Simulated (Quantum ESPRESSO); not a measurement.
## ZnSe (Stilleite): potentials for phonons

Wanted: the same phonon run on ZnSe (Stilleite) at several levels.

Main program and level: Quantum ESPRESSO 7.5; DFT LDA, scalar-relativistic, plane waves, JTH PAW pseudopotentials.

**What experiment says.**

For ZnSe, zincblende (pure ZnSe, earlier work), “Phonon-based partition of (ZnSe-like) semiconductor mixed crystals on approach to their pressure-induced structural transition” (2020, arxiv:2008.07187) quotes earlier work: Raman mode (TO) about 207 cm⁻¹ [Literature Raman frequency quoted as a normalising parameter in the cross-section model].

This is a report of a sequence of runs, with most program output left out.

### 1. The starting structure

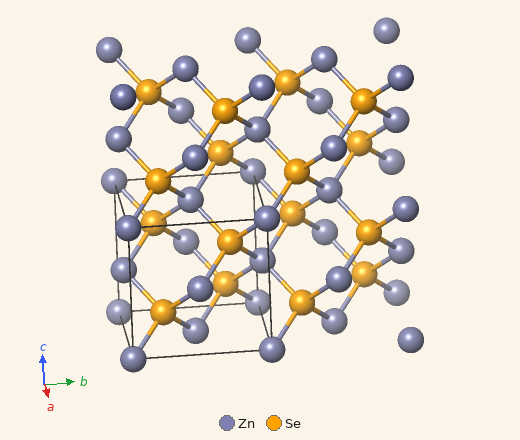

Start, viewed slightly off an axis; zinc blue, selenium orange. 1×2×2 cells are drawn. This picture shows the conventional cell, with its axes. Bonds to atoms that aren't drawn are left out. Some periodic images of atoms are drawn too.

### 2. A first look

A cheap run with smearing and empty bands tells whether the crystal has a gap, which decides between fixed occupations and smearing later on.

probe.in reads:

```
 &control
    calculation='scf',
    prefix='x',
    outdir='./tmp',
    pseudo_dir='./pseudo',
    tprnfor=.true.,
    tstress=.true.,
    verbosity='high',
 /
 &system
    ibrav=0,
    nat=2,
    ntyp=2,
    ecutwfc=50.0,
    ecutrho=250.0,
    occupations='smearing',
    smearing='gaussian',
    degauss=0.01,
 /
 &electrons
    conv_thr=1.0d-07,
    mixing_beta=0.7,
    electron_maxstep=100,
 /
ATOMIC_SPECIES
 Zn     65.3800  Zn.upf
 Se     78.9710  Se.upf
CELL_PARAMETERS angstrom
     0.000000000    2.833800000    2.833800000
     2.833800000    0.000000000    2.833800000
     2.833800000    2.833800000    0.000000000
ATOMIC_POSITIONS crystal
 Zn     0.000000000   0.000000000   0.000000000
 Se     0.250000000   0.250000000   0.250000000
K_POINTS automatic
 6 6 6 0 0 0
```

Launch:

```sh
$ OMP_NUM_THREADS=1 mpirun -n 4 pw.x -nk 4 -in probe.in > probe.out
```

Run time: 3.2 s. Hardware: 4 MPI ranks of Arm Neoverse V2, shared host.

Numbers from this step:

```yaml
volume_per_atom: 22.76 Å³
pressure: -2.54 GPa
gap_on_the_k_mesh: 1.032 eV
```

A gap of 1.0 eV opens on this mesh, so the crystal is taken as an insulator; the start stands at -2.5 GPa.

### 3. Relaxation

The harmonic expansion starts where the forces on the atoms vanish, and stress shifts the frequencies, so cell and atoms are relaxed with tight thresholds.

relax.in reads:

```
 &control
    calculation='vc-relax',
    prefix='x',
    outdir='./tmp',
    pseudo_dir='./pseudo',
    tprnfor=.true.,
    tstress=.true.,
    forc_conv_thr=2.0d-05,
    etot_conv_thr=1.0d-07,
    nstep=40,
 /
 &system
    ibrav=0,
    nat=2,
    ntyp=2,
    ecutwfc=50.0,
    ecutrho=250.0,
    occupations='fixed',
    nbnd=11,
 /
 &electrons
    conv_thr=1.0d-11,
    mixing_beta=0.7,
    electron_maxstep=100,
 /
 &ions
 /
 &cell
    press_conv_thr=0.2,
 /
ATOMIC_SPECIES
 Zn     65.3800  Zn.upf
 Se     78.9710  Se.upf
CELL_PARAMETERS angstrom
     0.000000000    2.833800000    2.833800000
     2.833800000    0.000000000    2.833800000
     2.833800000    2.833800000    0.000000000
ATOMIC_POSITIONS crystal
 Zn     0.000000000   0.000000000   0.000000000
 Se     0.250000000   0.250000000   0.250000000
K_POINTS automatic
 8 8 8 0 0 0
```

Launch:

```sh
$ OMP_NUM_THREADS=1 mpirun -n 4 pw.x -nk 4 -in relax.in > relax.out
```

Elapsed: 59 s, on 4 MPI ranks; 3.9 min of CPU time.

The steps of the relaxation:

```csv
step,energy less that of the first step (eV),largest force (eV/Å),pressure (GPa),volume (Å³)
1,0.0000,0.0000,-3.42,45.51
2,-0.0144,0.0000,-2.42,44.72
3,-0.0258,0.0000,-0.69,43.56
4,-0.0268,0.0000,0.04,43.11
5,-0.0268,0.0000,0.00,43.13
6,-0.0268,0.0000,0.00,43.13
7,-0.0266,0.0000,0.00,43.13
```

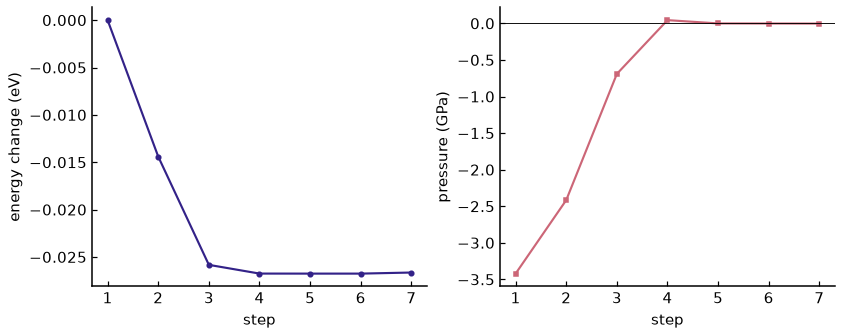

Energy and pressure along the relaxation.

```
conventional cell, symmetrised  before  after  change
                         a (Å)   5.668  5.567  -1.8 %
                         b (Å)   5.668  5.567  -1.8 %
                         c (Å)   5.668  5.567  -1.8 %
              volume (Å³/atom)   22.76  21.57  -5.2 %
```

The relaxed structure:

```xyz
2
Lattice="0.0000 2.7835 2.7835 2.7835 0.0000 2.7835 2.7835 2.7835 0.0000" Properties=species:S:1:pos:R:3 pbc="T T T"
Zn    0.0000    0.0000    0.0000
Se    1.3918    1.3918    1.3918
```

The last row of the table of steps is pw.x's closing run on a basis chosen anew for the final cell, so its energy can jump.

Numbers from this step:

```
volume per atom   : 21.57 Å³
pressure          : -0.003000 GPa
gap on the k-mesh : 1.254 eV
```

The volume changes by -5.2 % from the cell with which this run began.

### 4. Self-consistent run for the response

Perturbation theory inherits every error of the wavefunctions, so the threshold is set near the limit of the arithmetic. With a gap, occupations are fixed, which also allows the response to an electric field.

scf.in reads:

```
 &control
    calculation='scf',
    prefix='x',
    outdir='./tmp',
    pseudo_dir='./pseudo',
    tprnfor=.true.,
    tstress=.true.,
 /
 &system
    ibrav=0,
    nat=2,
    ntyp=2,
    ecutwfc=50.0,
    ecutrho=250.0,
    occupations='fixed',
    nbnd=11,
 /
 &electrons
    conv_thr=1.0d-12,
    mixing_beta=0.7,
    electron_maxstep=100,
 /
ATOMIC_SPECIES
 Zn     65.3800  Zn.upf
 Se     78.9710  Se.upf
CELL_PARAMETERS angstrom
     0.000000000    2.783511981    2.783511981
     2.783511981    0.000000000    2.783511981
     2.783511981    2.783511981    0.000000000
ATOMIC_POSITIONS crystal
 Zn     0.000000000   0.000000000   0.000000000
 Se     0.250000000   0.250000000   0.250000000
K_POINTS automatic
 8 8 8 0 0 0
```

Launch:

```sh
$ OMP_NUM_THREADS=1 mpirun -n 4 pw.x -nk 4 -in scf.in > scf.out
```

It took 6.4 s on 4 MPI ranks; 25 s of CPU time.

Numbers from this step:

```
pressure : -0.002 GPa
```

The cell stands at -0.002 GPa, close enough for phonons.

### 5. Linear response at Γ

At q = 0 one unit cell holds all displacements; symmetry groups them into irreducible representations that are solved one by one. The response to a field gives ε∞ and the Born charges, which polar modes need.

ph.in reads:

```
phonons
 &inputph
    prefix='x',
    outdir='./tmp',
    fildyn='g.dyn',
    tr2_ph=1.0d-18,
    epsil=.true.,
 /
0.000000000000 0.000000000000 0.000000000000
```

Launch:

```sh
$ OMP_NUM_THREADS=1 mpirun -n 4 ph.x -nk 4 -in ph.in > ph.out
```

Wall time 88 s (4 MPI ranks); 5.9 min of CPU time.

This step gave:

| Property | Result |
| --- | --- |
| miss of the charge sum rule | 0.04825 e |
| largest acoustic frequency at the zone centre before the sum rule | 1.82 cm⁻¹ |
| highest optical zone-centre mode (no LO-TO term) | 219.0 cm⁻¹ |
| lowest optical zone-centre mode | 219.0 cm⁻¹ |
| mean high-frequency dielectric constant | 8.147 |
| largest Born charge in size (third of the trace) | 2.036 e |

Born charge (rows field, columns displacement), before the sum rule (e), principal values of the symmetric part by kind of site:

```csv
atom,atoms with these values,low,middle,high,mean
Zn1,1,1.99,1.99,1.99,1.99
Se2,1,-2.04,-2.04,-2.04,-2.04
```

In full for Zn1:

```
1.99 0.00 0.00
0.00 1.99 0.00
0.00 0.00 1.99
```

High-frequency dielectric tensor:

```
8.15 0.00 0.00
0.00 8.15 0.00
0.00 0.00 8.15
```

The acoustic modes at Γ come out as far as 1.8 cm⁻¹ from zero, where they should vanish, a small numerical error; the Born charges miss their sum rule by 0.048 e, which is fair.

### 6. Modes with the sum rule

A rigid shift of the crystal must cost nothing, but grids and finite bases break this; the acoustic sum rule is imposed before the matrix is diagonalised again. With Born charges the intensities follow, and the static dielectric tensor.

dynmat.in reads:

```
 &input
    fildyn='g.dyn',
    asr='simple',
    fileig='dynmat.eig',
    lperm=.true.,
 /
```

Launch:

```sh
$ dynmat.x -in dynmat.in > dynmat.out
```

Run time: 0.47 s. Hardware: 1 thread.

Numbers from this step:

```yaml
mean_static_dielectric_constant: 10.84
```

Unit eigenvectors of the mass-weighted matrix after the sum rule; no LO-TO term. The modes at Γ (shares of kinetic energy by element, %):

| mode | frequency (cm⁻¹) | symmetry | Zn % | Se % |
| --- | --- | --- | --- | --- |
| 1 | 0.0 | acoustic | 45 | 55 |
| 2 | 0.0 | acoustic | 45 | 55 |
| 3 | 0.0 | acoustic | 45 | 55 |
| 4 | 219.0 | T2 | 55 | 45 |
| 5 | 219.0 | T2 | 55 | 45 |
| 6 | 219.0 | T2 | 55 | 45 |

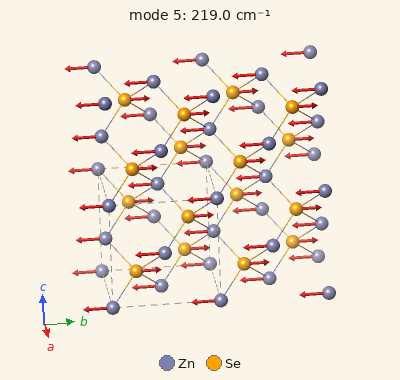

Displacement patterns of mode 5 at Γ; arrows are exaggerated. Bonds to atoms that aren't drawn are left out. 1×2×2 conventional cells are drawn. Some periodic images of atoms are drawn too.

Degenerate modes summed, no LO-TO term. Lines of the infrared spectrum (strongest = 100):

| position (cm⁻¹) | lines merged | label | IR intensity, relative |
| --- | --- | --- | --- |
| 219 | 3 | T2 | 100 |

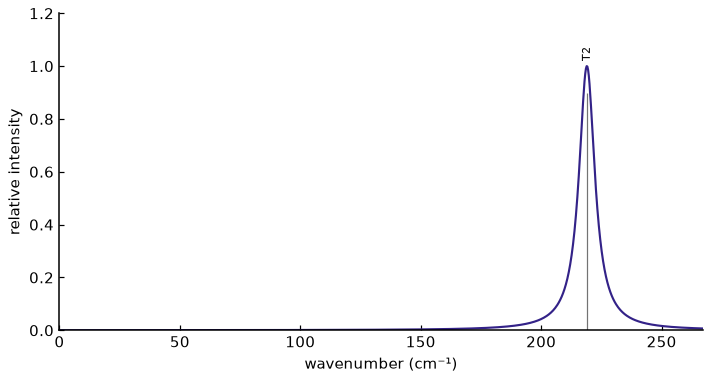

The infrared spectrum, broadened with Lorentzians of width 8 cm⁻¹; bars mark the lines.

Static dielectric tensor (ions relaxed, fixed cell):

```
10.84  0.00  0.00
 0.00 10.84  0.00
 0.00  0.00 10.84
```

The rule moves no optical mode by more than 0.1 cm⁻¹.

### 7. Modes along a direction of q (1 0 0)

A longitudinal polar mode sets up a macroscopic field that stiffens it; the term hangs on the direction from which q goes to zero.

dynmat.in reads:

```
 &input
    fildyn='g.dyn',
    asr='simple',
    fileig='dynmat.eig',
    q(1)=1.0,
    q(2)=0.0,
    q(3)=0.0,
 /
```

Launch:

```sh
$ dynmat.x -in dynmat.in > dynmat.out
```

Elapsed: 0.47 s, on 1 thread.

Read from the output:

| Item | Value |
| --- | --- |
| highest mode moved by the LO-TO term | 252.6 cm⁻¹ |

Zone-centre frequencies as printed; negative means imaginary. Modes:

| mode | frequency (cm⁻¹) |
| --- | --- |
| 1 | 0 |
| 2 | 0 |
| 3 | 0 |
| 4 | 219 |
| 5 | 219 |
| 6 | 252.6 |

The field moves one mode, from 219 to 253 cm⁻¹; the others stay.

### 8. Relaxing the cell and atoms, LDA, GBRV ultrasoft

Each level has its own equilibrium cell, and frequencies belong to that cell.

The potential files change with the level, under the same file names as before.

This step: DFT LDA, scalar-relativistic, plane waves, GBRV ultrasoft pseudopotentials (Quantum ESPRESSO 7.5).

Changes to relax.in since step 3:

```diff
@@ -15,6 +15,6 @@
     ntyp=2,
-    ecutwfc=50.0,
-    ecutrho=250.0,
+    ecutwfc=45.0,
+    ecutrho=270.0,
     occupations='fixed',
-    nbnd=11,
+    nbnd=15,
  /
@@ -34,5 +34,5 @@
 CELL_PARAMETERS angstrom
-     0.000000000    2.833800000    2.833800000
-     2.833800000    0.000000000    2.833800000
-     2.833800000    2.833800000    0.000000000
+     0.000000000    2.783511981    2.783511981
+     2.783511981    0.000000000    2.783511981
+     2.783511981    2.783511981    0.000000000
 ATOMIC_POSITIONS crystal
```

Launch:

```sh
$ OMP_NUM_THREADS=1 mpirun -n 4 pw.x -nk 4 -in relax.in > relax.out
```

Wall time 14 s (4 MPI ranks).

Little changed from the start: no atom moved by 0.005 Å and no cell edge by 0.1 %.

Read from the output:

```
volume per atom   : 21.54 Å³
pressure          : 0.002 GPa
gap on the k-mesh : 1.248 eV
```

### 9. Self-consistent run for the response, LDA, GBRV ultrasoft

Changes to scf.in since step 4:

```diff
@@ -12,6 +12,6 @@
     ntyp=2,
-    ecutwfc=50.0,
-    ecutrho=250.0,
+    ecutwfc=45.0,
+    ecutrho=270.0,
     occupations='fixed',
-    nbnd=11,
+    nbnd=15,
  /
@@ -26,5 +26,5 @@
 CELL_PARAMETERS angstrom
-     0.000000000    2.783511981    2.783511981
-     2.783511981    0.000000000    2.783511981
-     2.783511981    2.783511981    0.000000000
+     0.000000000    2.782216548    2.782216548
+     2.782216548    0.000000000    2.782216548
+     2.782216548    2.782216548    0.000000000
 ATOMIC_POSITIONS crystal
```

Launch:

```sh
$ OMP_NUM_THREADS=1 mpirun -n 4 pw.x -nk 4 -in scf.in > scf.out
```

Run time: 4.8 s. Hardware: 4 MPI ranks; 19 s of CPU time.

### 10. Zone-centre response, LDA, GBRV ultrasoft

It starts from a fresh copy of the ground state of step 9.

ph.in is that of step 5.

Launch:

```sh
$ OMP_NUM_THREADS=1 mpirun -n 4 ph.x -nk 4 -in ph.in > ph.out
```

It took 98 s on 4 MPI ranks; 6.5 min of CPU time.

Read from the output:

| Quantity | Value |
| --- | --- |
| miss of the charge sum rule | 0.05542 e |
| largest acoustic frequency at the zone centre before the sum rule | -8.06 cm⁻¹ |
| highest optical zone-centre mode (no LO-TO term) | 219.4 cm⁻¹ |
| lowest optical zone-centre mode | 219.4 cm⁻¹ |
| mean high-frequency dielectric constant | 8.370 |
| largest Born charge in size (third of the trace) | 2.033 e |

Born charge (rows field, columns displacement), before the sum rule (e), principal values of the symmetric part by kind of site:

| atom | atoms with these values | low | middle | high | mean |
| --- | --- | --- | --- | --- | --- |
| Zn1 | 1 | 1.98 | 1.98 | 1.98 | 1.98 |
| Se2 | 1 | -2.03 | -2.03 | -2.03 | -2.03 |

In full for Se2:

```
-2.03  0.00  0.00
 0.00 -2.03  0.00
 0.00  0.00 -2.03
```

The acoustic modes at Γ come out as far as 8.1 cm⁻¹ from zero, where they should vanish, a small numerical error; the Born charges miss their sum rule by 0.055 e, too much: mesh or cutoff is short for the field response.

### 11. Zone-centre analysis, LDA, GBRV ultrasoft

dynmat.in reads:

```
 &input
    fildyn='g.dyn',
    asr='simple',
    fileig='dynmat.eig',
    lperm=.true.,
 /
```

Launch:

```sh
$ dynmat.x -in dynmat.in > dynmat.out
```

It took 0.47 s on 1 thread.

Numbers from this step:

| Property | Result |
| --- | --- |
| highest optical zone-centre mode (no LO-TO term) | 219.5 cm⁻¹ |
| lowest optical zone-centre mode | 219.5 cm⁻¹ |
| mean static dielectric constant | 11.04 |

Unit eigenvectors of the mass-weighted matrix after the sum rule; no LO-TO term. Modes at Γ, with each element's share of the kinetic energy:

| mode | frequency (cm⁻¹) | symmetry | Zn % | Se % |
| --- | --- | --- | --- | --- |
| 1 | 0.0 | acoustic | 45 | 55 |
| 2 | 0.0 | acoustic | 45 | 55 |
| 3 | 0.0 | acoustic | 45 | 55 |
| 4 | 219.5 | T2 | 55 | 45 |
| 5 | 219.5 | T2 | 55 | 45 |
| 6 | 219.5 | T2 | 55 | 45 |

With LDA and GBRV ultrasoft the highest optical mode lies at 220 cm⁻¹, +0.3 % from the first level, in a cell 0.1 % smaller.

### 12. The LO-TO splitting (0 0 1)

dynmat.in reads:

```
 &input
    fildyn='g.dyn',
    asr='simple',
    fileig='dynmat.eig',
    q(1)=0.0,
    q(2)=0.0,
    q(3)=1.0,
 /
```

Launch:

```sh
$ dynmat.x -in dynmat.in > dynmat.out
```

It took 0.47 s on 1 thread.

This step gave:

```yaml
highest_mode_moved_by_the_lo_to_term: 252.1 cm⁻¹
```

Zone-centre frequencies as printed; negative means imaginary. Modes:

```
mode  frequency (cm⁻¹)
   1                 0
   2                 0
   3                 0
   4             219.5
   5             219.5
   6             252.1
```

The field moves one mode, from 220 to 252 cm⁻¹; the others stay.

### 13. The ladder

Simple sum rule. Levels:

| functional | potentials | ecutwfc (Ry) | k mesh | volume (Å³/atom) | pressure (GPa) | gap (eV) | optical mode 1 (cm⁻¹) | optical mode 2 (cm⁻¹) | optical mode 3 (cm⁻¹) | mean ε∞ | CPU time (s) |
| --- | --- | --- | --- | --- | --- | --- | --- | --- | --- | --- | --- |
| LDA | JTH PAW | 50 | 8x8x8 | 21.57 | 0 | 1.254 | 219 | 219 | 219 | 8.147 | 376.9 |
| LDA | GBRV ultrasoft | 45 | 8x8x8 | 21.54 | 0 | 1.248 | 219.5 | 219.5 | 219.5 | 8.37 | 410.3 |

### 14. What came out

```yaml
space_group_after_relaxation: F-43m
volume_per_atom: 21.6 Å³
gap_on_the_k_mesh: 1.25 eV
highest_optical_zone_centre_mode_no_lo_to_term: 219.0 cm⁻¹
highest_mode_moved_by_the_lo_to_term: 252.6 cm⁻¹
mean_high_frequency_dielectric_constant: 8.15
largest_born_charge_in_size_third_of_the_trace: 2.04 e
mean_static_dielectric_constant: 10.8
imaginary_optical_modes_at_the_zone_centre_first_level_no_q_mesh_in_this_session: none
highest_listed_optical_mode_lda_with_jth_paw: 219.0 cm⁻¹
highest_listed_optical_mode_lda_with_gbrv_ultrasoft: 219.5 cm⁻¹
```

In words: Counted from their means, the levels span 0.1 % in volume and 0.3 % in the highest listed mode, with one functional throughout. Left out of this account: PBE with JTH PAW, since it is gradient-corrected and no frozen-mode check or second program bears its response out. What is said of the levels holds for those shown. At the LDA level the optical modes of ZnSe (Stilleite) at the zone centre (no LO-TO term) lie at 219 cm⁻¹. Along the directions run, the highest mode that the macroscopic field moves lies at 253 cm⁻¹. Lattice motion raises the mean dielectric constant from 8.147 to 10.84. The Born charge of Se is -2.036 e against a formal charge of -2, close to the ionic value. The Lyddane-Sachs-Teller relation holds: (ωLO/ωTO)² is 1.33 and ε₀/ε∞ is 1.33. These are harmonic frequencies at zero temperature: anharmonic shifts and linewidths and thermal expansion are left out. The LDA runs differ in the fit of the correlation energy, Perdew-Zunger in some and Perdew-Wang in others.

Comparison with the measured values:

| quantity | measured | LDA JTH, Quantum ESPRESSO | LDA GBRV ultrasoft, Quantum ESPRESSO |
| --- | --- | --- | --- |
| Raman mode, TO (cm⁻¹) | 207 | 219 (+5.8 %) | 220 (+6.0 %) |

Measured values from arxiv:2008.07187 (2020).

Verdict: The Raman mode is off by +5.8 % at LDA JTH, Quantum ESPRESSO: fair agreement. The grades are ours: good and fair within 3 and 7 % for the Raman mode. Zero-point motion and thermal expansion are not in the computed Raman mode.

[Host names and launcher messages were left out of these logs when they were recorded.]

[Logs are printed without paths, hosts, clocks, repeated set-up lines and the standing remarks that a program may print on its own settings, such as how far it seeks lower states.]

[Hosts, paths, dates, database ids (printed as entryN), source tags and the programs' standing remarks are cut or masked in the printed files.]
